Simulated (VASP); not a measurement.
# EuZn₂P₂: electron bands by spin

EuZn₂P₂, trigonal, space group P3̄m1 (No. 164); a = 4.031 Å and c = 6.853 Å. Computed with PBEsol+U in VASP (6 × 6 × 4 k-points). The cell of 5 atoms carries a moment of 7.00 μB. Zero is the Fermi level, the same for both spins.

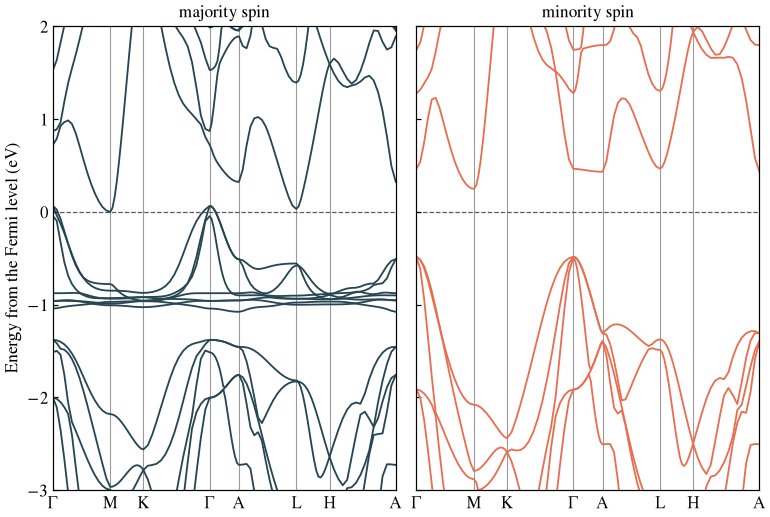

Two majority bands cross the Fermi level. The minority spin has a gap of 0.73 eV at the Fermi level on these lines, from −0.48 to 0.25 eV. So on these lines only one spin has states at the Fermi level, the mark of a half-metal. The bands are those of this one magnetic state; whether another order of the moments lies lower isn't tested here.

The run (VASP, SCF and bands, PBEsol+U, spin-polarised, EuZn2P2, 5 atoms, k-mesh 6×6×4, cutoff 450 eV) took 1.9 min on 4 MPI ranks of Intel Xeon 6975P-C (Granite Rapids), shared host.
